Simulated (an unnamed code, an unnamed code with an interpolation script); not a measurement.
**Settings in Wannier-interpolated G0W0: GaS (P6_3/mmc)**

Wanted: errors and cost of interpolated bands of GaS (P6_3/mmc) under coarser or faulty settings.

Program: the unnamed code. Level of theory: maximally localised Wannier functions, LDA, plane waves, PAW; PAW set soft_1. Results are calculated unless marked as measured.

## Step 1: Starting point

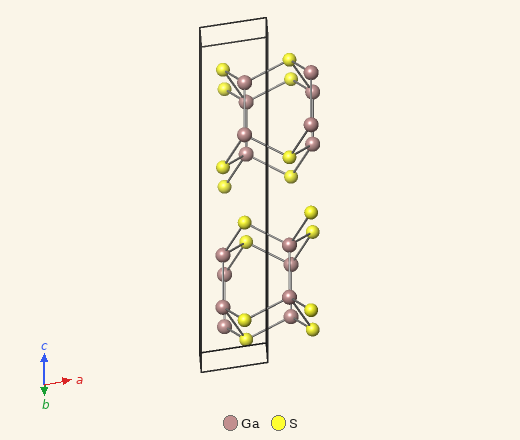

Start, viewed from a free direction; gallium pink, sulfur yellow. 2×2×1 cells are drawn.

The cell and positions come from the Crystallography Open Database and are kept as given unless a step says otherwise.

## Step 2: Wannier model on 12×12×4

Localised functions give a small Hamiltonian that interpolates between mesh points at no cost.

input.yaml

```yaml
crystal:
  lattice:
    - [3.585, 0.0, 0.0]
    - [-1.7925, 3.1047010726, 0.0]
    - [0.0, 0.0, 15.5]
  atoms:
    - { symbol: Ga, position: [0.3333333333, 0.6666666667, 0.17] }
    - { symbol: Ga, position: [0.6666666667, 0.3333333333, 0.67] }
    - { symbol: Ga, position: [0.3333333333, 0.6666666667, 0.33] }
    - { symbol: Ga, position: [0.6666666667, 0.3333333333, 0.83] }
    - { symbol: S, position: [0.3333333333, 0.6666666667, 0.6] }
    - { symbol: S, position: [0.6666666667, 0.3333333333, 0.1] }
    - { symbol: S, position: [0.3333333333, 0.6666666667, 0.9] }
    - { symbol: S, position: [0.6666666667, 0.3333333333, 0.4] }
kpoints:
  mp_grid: { grid: [6, 6, 2] }
hamiltonian:
  xc: lda
  pseudopotentials: { kind: paw, paw: { folder: soft_1 }, xc_functional: pbe }
scf:
  occupations: { method: fixed }
  n_extra_bands: 91
output:
  wannier:
    kmesh: [12, 12, 4]
    projections:
      - { species: Ga, l: s, shell: 4 }
      - { species: Ga, l: p, shell: 4 }
      - { species: S, l: p, shell: 3 }
    minimise: true
    write_hr: true
    seedname: w
    conv_tol: 1.0e-06
    max_iter: 20000
    stability_check: false
    disentanglement:
      window: [-1.71, 16.25]
      frozen_window: [-1.71, 10.5]
      conv_tol: 1.0e-08
```

The run is started by

```sh
dft run input.yaml --threads 3 --pin off --max-ram 92160MiB --backend cuda --events-out ev --progress --plain --runs-dir out --devices 1 --max-vram 13GiB
```

Numbers of over 12 decimals in the logs are rounded to 6 here.

The program printed:

```text
scf.n_extra_bands = 91 over 38 filled bands (N_el = 76.0): the run solves 129 bands
GPUs: using 1 of 1 available (devices: 1).
Engine: dft, x86_64-unknown-linux-gnu
Pseudopotentials: kind: paw
Pseudopotential: Ga, paw, valence charge 13, recommended cutoff 420 eV (normal), soft_1/Ga.paw
Pseudopotential: S, paw, valence charge 6, recommended cutoff 420 eV (normal), soft_1/S.paw
Functional definition: SPW92
  exchange = slater_x
  correlation = pw_c
device memory: the entry about to start is reckoned to put 4.6 GiB on a device that reports 62.5 GiB free (of which the cap on the GPU budget leaves the run 13.0 GiB)
GPU FFT provider: cuFFT
GPU libraries: cuBLAS 13.8.2, cuFFT 12.4.0, cuSOLVER 12.3.4
Crystal: 8 atoms, lattice volume = 172.520 Å³
Basis set: ecut = 420 eV, 3333 PW (Γ)
Bands: 129, of which v1, the nominal top of the filled ones, is band 38 counted from 1 (37 counted from 0)
Symmetry: 24 space group operations
Space group: P63/mmc (ITA 194), of the structure as read, at distance tolerance 5.6e-5 Å
k-points: 14 of 72
Non-local potential: Ga, projectors of the file, l = 0: 2, l = 1: 2, l = 2: 3, l = 3: 1
Non-local potential: S, projectors of the file, l = 0: 2, l = 1: 2, l = 2: 1
PAW form: soft (Blöchl's): semilocal exchange-correlation on the pseudo side does not see the compensation charge
PAW frozen core: Ga, regenerated for the run's functional, and the local potential with it (the file was generated under x = pbe(κ = 0.804, μ = 0.219515), c = pbe(β = 0.066725))
PAW frozen core: S, regenerated for the run's functional, and the local potential with it (the file was generated under x = pbe(κ = 0.804, μ = 0.219515), c = pbe(β = 0.066725))
PAW one-centre angular grid: Ga, 590 points (default); XC on 64 Gauss nodes
PAW one-centre angular grid: S, 110 points (default); XC on 64 Gauss nodes
Initial density: superposition of atomic densities (chi_scale 0.1, normalization cell, long waves kept (reshape's long-wave potential 0.58 eV rms))
Initial wavefunctions: pseudopotential atomic-orbital guess
GPU buffer pool allocated for 62208 grid points (all kernels)
GPU transforms: local potential and band sums: pruned to the plane-wave sphere, on 24×24×108
Functional: x = slater, c = lda
SCF iter   1: F=—  HF=-18313.673971 eV  |F-HF|=—  |Δ(HF+E_count)|=         —  Δρ=4.93e-2  dr2=1.12e1  ethr=3.10e-3  ⟨swp⟩=4.7  Hψ=6318  notcnv=0  defer=1232
preconditioner: auto → Resta (q_TF=auto, 2.380 Å⁻¹)  ε∞=1.7  [insulator: Δε(μ)=1.164 eV  Ē_g=29.484 eV  n_scr=52 (ndim 8)  ℏωp=24.6 eV  f_vac=0.013  ε∞_Penn≈1.7]
SCF iter   2: F=—  HF=-18311.914710 eV  |F-HF|=—  |Δ(HF+E_count)|=    1.76e0  Δρ=2.58e-2  dr2=2.97e0  ethr=3.10e-3  ⟨swp⟩=3.0  Hψ=2643  notcnv=0  defer=1225
[...]
E_ewald      = -5045.772784
  E_core_change = 7.526716  (= ΣΔE_core)
  E_smearing   = -0.000000  (= −TS)
  E_closure    = -0.000000  (closes the sum)
  Σ components = -18311.178778   (vs F -18311.178778, Δ=0.00e0)
--- Band table (eV; the first three rows and the last of 14) ---
  k-point 0: bands = [... 34 lower, 4.5788, 4.6740, 4.6740, 6.0988, 7.5002, 8.2526, 8.7273, 8.9400, ... 87 higher]
  k-point 1: bands = [... 34 lower, 4.6432, 4.6432, 5.3171, 5.3171, 7.9858, 7.9858, 8.8146, 8.8146, ... 87 higher]
  k-point 2: bands = [... 34 lower, 4.1903, 4.3292, 4.9752, 5.8808, 8.6437, 8.9374, 9.0274, 9.3196, ... 87 higher]
  k-point 13: bands = [... 34 lower, 3.5139, 3.5139, 4.2361, 4.2361, 7.9782, 7.9782, 8.9914, 8.9914, ... 87 higher]
Wannier search: line search 1 of at most 20000: gauge-dependent spread (as the search counts it) 21.7216256 Å², largest recent change 1.5e0 Å² against conv_tol 1.0e-6 Å², 0 stops escaped
Wannier search: line search 100 of at most 20000: gauge-dependent spread (as the search counts it) 12.0986656 Å², largest recent change 6.0e-2 Å² against conv_tol 1.0e-6 Å², 0 stops escaped
Wannier search: line search 200 of at most 20000: gauge-dependent spread (as the search counts it) 11.2912607 Å², largest recent change 2.2e-4 Å² against conv_tol 1.0e-6 Å², 0 stops escaped
Wannier search: line search 300 of at most 20000: gauge-dependent spread (as the search counts it) 11.2831547 Å², largest recent change 5.5e-5 Å² against conv_tol 1.0e-6 Å², 0 stops escaped
Wannier search: line search 400 of at most 20000: gauge-dependent spread (as the search counts it) 11.2783211 Å², largest recent change 5.2e-5 Å² against conv_tol 1.0e-6 Å², 0 stops escaped
Wannier search: line search 500 of at most 20000: gauge-dependent spread (as the search counts it) 11.2736267 Å², largest recent change 4.7e-5 Å² against conv_tol 1.0e-6 Å², 0 stops escaped
Wannier search: line search 600 of at most 20000: gauge-dependent spread (as the search counts it) 11.2690778 Å², largest recent change 4.9e-5 Å² against conv_tol 1.0e-6 Å², 0 stops escaped
Wannier search: line search 700 of at most 20000: gauge-dependent spread (as the search counts it) 11.2647586 Å², largest recent change 4.6e-5 Å² against conv_tol 1.0e-6 Å², 0 stops escaped
[...]
Wannier search: line search 2600 of at most 20000: gauge-dependent spread (as the search counts it) 9.3973779 Å², largest recent change 2.3e-6 Å² against conv_tol 1.0e-6 Å², 0 stops escaped
Wannier search: line search 2700 of at most 20000: gauge-dependent spread (as the search counts it) 9.3971672 Å², largest recent change 2.1e-6 Å² against conv_tol 1.0e-6 Å², 0 stops escaped
Wannier search: line search 2800 of at most 20000: gauge-dependent spread (as the search counts it) 9.3969890 Å², largest recent change 1.9e-6 Å² against conv_tol 1.0e-6 Å², 0 stops escaped
Wannier search: line search 2900 of at most 20000: gauge-dependent spread (as the search counts it) 9.3968356 Å², largest recent change 1.9e-6 Å² against conv_tol 1.0e-6 Å², 0 stops escaped
WARN: <dir> 2752 periodic images of 2752 elements of H(R) lie 4.88e-4 to 1.95e-3 Å beyond their element's nearest image, near the 9.77e-4 Å window within which an element is shared among its images; whether they share it moves the interpolated H(k) by 1.8e-3 eV (Frobenius norm, root mean square over the Brillouin zone); at the model's own mesh points H(k) does not change
[key lines of the parts left out:]
SCF converged after 9 iterations
Free energy (F): -18311.178778 eV
Fermi energy:    6.098772 eV
```

Run time: 2.1 min. Hardware: 1 × NVIDIA H100 80GB HBM3 (shared by 6 runs) with 3 threads of AMD EPYC 7R13 (Zen 3), shared host; peak memory 2.3 GiB; 2.6 min of CPU time.

Numbers from this step:

```yaml
gauge_invariant_spread: 77.25 Å²
diagonal_spread: 0.6119 Å²
off_diagonal_spread: 8.785 Å²
total_spread: 86.64 Å²
least_projectability: 0.1267
localisation_steps: 2966
disentanglement_steps: 247
r_m_s_interpolation_error: 0.001423 eV
r_m_s_error_near_the_gap: 0.001919 eV
```

Near the gap the model misses directly solved bands by 1.9 meV r.m.s. and by 18 meV at most in the window tested. This tests the starting bands, not the corrections carried with them.

## Step 3: Wannier model on 6×6×2

Changes to input.yaml since step 2:

```diff
@@ -24,3 +24,3 @@
   wannier:
-    kmesh: [12, 12, 4]
+    kmesh: [6, 6, 2]
     projections:
```

The program printed:

```text
[...]
GPUs: using 1 of 1 available (devices: 1).
[...]
GPU FFT provider: cuFFT
GPU libraries: cuBLAS 13.8.2, cuFFT 12.4.0, cuSOLVER 12.3.4
Crystal: 8 atoms, lattice volume = 172.520 Å³
Basis set: ecut = 420 eV, 3333 PW (Γ)
Bands: 129, of which v1, the nominal top of the filled ones, is band 38 counted from 1 (37 counted from 0)
Symmetry: 24 space group operations
[...]
k-points: 14 of 72
[...]
GPU buffer pool allocated for 62208 grid points (all kernels)
[...]
SCF iter   1: F=—  HF=-18313.673971 eV  |F-HF|=—  |Δ(HF+E_count)|=         —  Δρ=4.93e-2  dr2=1.12e1  ethr=3.10e-3  ⟨swp⟩=4.7  Hψ=6318  notcnv=0  defer=1232
[...]
SCF iter   9: F=-18311.178778 eV  HF=-18311.178778 eV  |F-HF|=3.58e-9  |Δ(HF+E_count)|=   4.98e-8  Δρ=1.59e-6  dr2=3.90e-9  ethr=1.32e-10  ⟨swp⟩=14.7  Hψ=15853  notcnv=0
SCF 1 converged in 9 iterations: F = -18311.178778 eV  dr2 = 3.90e-9
[...]
NSCF: frozen V_eff on 14 k-points
[...]
SCF converged after 9 iterations
Free energy (F): -18311.178778 eV
[...]
Internal energy: -18311.178778 eV  (E = F + TS)
E sigma→0 (E₀):  -18311.178778 eV
Fermi energy:    6.098772 eV
[...]
--- Band table (eV; the first three rows and the last of 14) ---
  k-point 0: bands = [... 34 lower, 4.5788, 4.6740, 4.6740, 6.0988, 7.5002, 8.2526, 8.7273, 8.9400, ... 87 higher]
  k-point 1: bands = [... 34 lower, 4.6432, 4.6432, 5.3171, 5.3171, 7.9858, 7.9858, 8.8146, 8.8146, ... 87 higher]
  k-point 2: bands = [... 34 lower, 4.1903, 4.3292, 4.9752, 5.8808, 8.6437, 8.9374, 9.0274, 9.3196, ... 87 higher]
  k-point 13: bands = [... 34 lower, 3.5139, 3.5139, 4.2361, 4.2361, 7.9782, 7.9782, 8.9914, 8.9914, ... 87 higher]
[...]
```

The job ended after 31 s (1 × NVIDIA H100 80GB HBM3 (shared by 6 runs) with 3 threads; peak memory 1.1 GiB).

This step gave:

| Quantity | Value |
| --- | --- |
| gauge-invariant spread | 65.07 Å² |
| diagonal spread | 0.5683 Å² |
| off-diagonal spread | 9.459 Å² |
| total spread | 75.10 Å² |
| least projectability | 0.1639 |
| localisation steps | 2054 |
| disentanglement steps | 87 |
| r.m.s. interpolation error | 0.02117 eV |
| r.m.s. error near the gap | 0.02206 eV |

Near the gap the model misses directly solved bands by 22.1 meV r.m.s. and by 167 meV at most in the window tested. This tests the starting bands, not the corrections carried with them.

Frozen up to 4.40 eV; above it the model need not follow the bands. Electronic bands along the path, in eV, zero at the valence-band top; v1 is the highest filled band, c1 the lowest empty one:

```csv
point,v4,v3,v2,v1,c1,c2,c3,c4
Γ,-1.52,-1.42,-1.42,0.00,1.40,2.15,2.63,2.84
M,-2.60,-2.38,-2.26,-1.67,1.43,1.46,1.93,2.19
K,-2.38,-2.38,-2.00,-2.00,1.64,2.20,3.01,3.01
Γ,-1.52,-1.42,-1.42,0.00,1.40,2.15,2.63,2.84
A,-1.46,-1.46,-0.78,-0.78,1.89,1.89,2.72,2.72
L,-2.60,-2.60,-1.97,-1.97,1.63,1.63,1.86,1.86
H,-2.58,-2.58,-1.86,-1.86,1.88,1.88,2.89,2.89
A,-1.46,-1.46,-0.78,-0.78,1.89,1.89,2.72,2.72
jump to L,-2.60,-2.60,-1.97,-1.97,1.63,1.63,1.86,1.86
M,-2.60,-2.38,-2.26,-1.67,1.43,1.46,1.93,2.19
jump to H,-2.58,-2.58,-1.86,-1.86,1.88,1.88,2.89,2.89
K,-2.38,-2.38,-2.00,-2.00,1.64,2.20,3.01,3.01
```

The same for Kohn-Sham, solved directly:

```csv
point,v4,v3,v2,v1,c1,c2,c3,c4
Γ,-1.52,-1.42,-1.42,0.00,1.40,2.15,2.63,2.84
M,-2.60,-2.38,-2.26,-1.67,1.43,1.46,1.93,2.19
K,-2.38,-2.38,-2.00,-2.00,1.64,2.20,3.01,3.01
Γ,-1.52,-1.42,-1.42,0.00,1.40,2.15,2.63,2.84
A,-1.46,-1.46,-0.78,-0.78,1.89,1.89,2.72,2.72
L,-2.60,-2.60,-1.97,-1.97,1.63,1.63,1.86,1.86
H,-2.58,-2.58,-1.86,-1.86,1.88,1.88,2.89,2.89
A,-1.46,-1.46,-0.78,-0.78,1.89,1.89,2.72,2.72
L,-2.60,-2.60,-1.97,-1.97,1.63,1.63,1.86,1.86
M,-2.60,-2.38,-2.26,-1.67,1.43,1.46,1.93,2.19
H,-2.58,-2.58,-1.86,-1.86,1.88,1.88,2.89,2.89
K,-2.38,-2.38,-2.00,-2.00,1.64,2.20,3.01,3.01
```

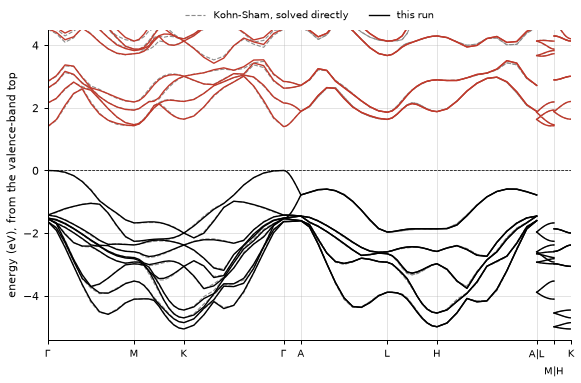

Electronic bands along the path; lines of filled and empty bands in two colours; dashed: Kohn-Sham, solved directly.

## Step 4: A faulty Wannier input

Changes to input.yaml since step 3:

```diff
@@ -35,5 +35,2 @@
     stability_check: false
-    disentanglement:
-      window: [-1.71, 16.25]
-      frozen_window: [-1.71, 10.5]
-      conv_tol: 1.0e-08
+    disentanglement: { window: [-1.71, 16.25] }
```

The program printed:

```text
[...]
GPUs: using 1 of 1 available (devices: 1).
[...]
GPU FFT provider: cuFFT
GPU libraries: cuBLAS 13.8.2, cuFFT 12.4.0, cuSOLVER 12.3.4
Crystal: 8 atoms, lattice volume = 172.520 Å³
Basis set: ecut = 420 eV, 3333 PW (Γ)
Bands: 129, of which v1, the nominal top of the filled ones, is band 38 counted from 1 (37 counted from 0)
Symmetry: 24 space group operations
[...]
k-points: 14 of 72
[...]
GPU buffer pool allocated for 62208 grid points (all kernels)
[...]
SCF iter   1: F=—  HF=-18313.673971 eV  |F-HF|=—  |Δ(HF+E_count)|=         —  Δρ=4.93e-2  dr2=1.12e1  ethr=3.10e-3  ⟨swp⟩=4.7  Hψ=6318  notcnv=0  defer=1232
[...]
SCF iter   9: F=-18311.178778 eV  HF=-18311.178778 eV  |F-HF|=3.58e-9  |Δ(HF+E_count)|=   4.98e-8  Δρ=1.59e-6  dr2=3.90e-9  ethr=1.32e-10  ⟨swp⟩=14.7  Hψ=15853  notcnv=0
SCF 1 converged in 9 iterations: F = -18311.178778 eV  dr2 = 3.90e-9
[...]
SCF converged after 9 iterations
Free energy (F): -18311.178778 eV
[...]
Internal energy: -18311.178778 eV  (E = F + TS)
E sigma→0 (E₀):  -18311.178778 eV
Fermi energy:    6.098772 eV
[...]
--- Band table (eV; the first three rows and the last of 14) ---
  k-point 0: bands = [... 34 lower, 4.5788, 4.6740, 4.6740, 6.0988, 7.5002, 8.2526, 8.7273, 8.9400, ... 87 higher]
  k-point 1: bands = [... 34 lower, 4.6432, 4.6432, 5.3171, 5.3171, 7.9858, 7.9858, 8.8146, 8.8146, ... 87 higher]
  k-point 2: bands = [... 34 lower, 4.1903, 4.3292, 4.9752, 5.8808, 8.6437, 8.9374, 9.0274, 9.3196, ... 87 higher]
  k-point 13: bands = [... 34 lower, 3.5139, 3.5139, 4.2361, 4.2361, 7.9782, 7.9782, 8.9914, 8.9914, ... 87 higher]
[...]
```

The job ended after 19 s (1 × NVIDIA H100 80GB HBM3 (shared by 6 runs) with 3 threads; peak memory 1.1 GiB; 21 s of CPU time).

Numbers from this step:

- gauge-invariant spread: 61.46 Å²
- diagonal spread: 0.5691 Å²
- off-diagonal spread: 8.582 Å²
- total spread: 70.62 Å²
- least projectability: 0.1592
- localisation steps: 1567
- disentanglement steps: 210
- r.m.s. interpolation error: 0.08376 eV
- r.m.s. error near the gap: 0.1127 eV

No frozen window. Electronic bands along the path, in eV, zero at the valence-band top; v1 is the highest filled band, c1 the lowest empty one:

```csv
point,v4,v3,v2,v1,c1,c2,c3,c4
Γ,-1.42,-1.42,-1.37,0.06,1.47,2.15,2.65,2.85
M,-2.60,-2.38,-2.02,-1.38,1.47,1.47,2.01,2.19
K,-2.38,-2.38,-1.76,-1.76,1.64,2.24,3.01,3.01
Γ,-1.42,-1.42,-1.37,0.06,1.47,2.15,2.65,2.85
A,-1.46,-1.46,-0.66,-0.66,1.91,1.91,2.73,2.73
L,-2.59,-2.59,-1.71,-1.71,1.65,1.65,1.91,1.91
H,-2.55,-2.55,-1.64,-1.64,1.89,1.89,2.91,2.91
A,-1.46,-1.46,-0.66,-0.66,1.91,1.91,2.73,2.73
jump to L,-2.59,-2.59,-1.71,-1.71,1.65,1.65,1.91,1.91
M,-2.60,-2.38,-2.02,-1.38,1.47,1.47,2.01,2.19
jump to H,-2.55,-2.55,-1.64,-1.64,1.89,1.89,2.91,2.91
K,-2.38,-2.38,-1.76,-1.76,1.64,2.24,3.01,3.01
```

The same for Kohn-Sham, solved directly:

(Unchanged from step 3.)

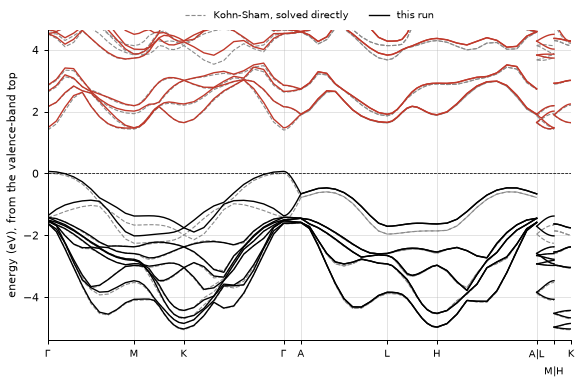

Electronic bands along the path; lines of filled and empty bands in two colours; dashed: Kohn-Sham, solved directly.

The fault put into this input: nothing frozen.

## Step 5: G0W0: 6×6×2 mesh, 719 empty bands, screening to 150 eV, PAW set soft_1 files

Now the one-shot GW correction: screening in the RPA, then the self-energy of the levels asked for.

This step: G0W0 on LDA, plane waves, PAW; PAW set soft_1.

input.yaml, the sections that differ from step 4:

```yaml
scf:
  occupations: { method: fixed }
gw:
  n_empty_bands: 719
  ecut_chi: 150.0
  qp_bands: [v14, c8]
  screening: { model: contour_deformation }
# crystal, kpoints, hamiltonian: as in step 4
# output: removed
```

The program printed:

```text
GPUs: using 1 of 1 available (devices: 1).
[...]
GPU FFT provider: cuFFT
GPU libraries: cuBLAS 13.8.2, cuFFT 12.4.0, cuSOLVER 12.3.4
Crystal: 8 atoms, lattice volume = 172.520 Å³
Basis set: ecut = 420 eV, 3333 PW (Γ)
Bands: 46, of which v1, the nominal top of the filled ones, is band 38 counted from 1 (37 counted from 0)
Symmetry: 24 space group operations
[...]
k-points: 14 of 72
[...]
0    32      4.5593   -19.1510     1.8798   -16.6546  0.7528     3.9370     3.9427  root
[...]
13    43     10.3930    -8.1691    -4.5284   -13.1901  0.7613    10.8894    10.8857  root
    13    44     10.3930    -8.1691    -4.5284   -13.1901  0.7613    10.8894    10.8857  root
    13    45     10.9362    -6.1558    -4.7255   -11.3417  0.7563    11.3984    11.3967  root
    13    46     10.9362    -6.1558    -4.7255   -11.3417  0.7563    11.3984    11.3967  root
[key lines of the parts left out:]
SCF converged after 9 iterations
Free energy (F): -18311.178778 eV
Fermi energy:    6.098778 eV
```

Elapsed: 4.3 min, on 1 × NVIDIA H100 80GB HBM3 (shared by 6 runs) with 3 threads; peak memory 2.4 GiB.

The G0W0 gap on the mesh is 2.385 eV.

(Part 1 of 2 ends here.)

[Paths, hosts, dates, memory and timing lines, banners, echoed tables and standing remarks are left out of the program output.]

[Logs are printed without paths, hosts, clocks, repeated set-up lines and the standing remarks that a program may print on its own settings, such as how far it seeks lower states.]

[Runs of the session that timed out or met a known fault of the program may be left out.]

[Hosts, paths, dates, database ids (printed as entryN), source tags and the programs' standing remarks are cut or masked in the printed files.]
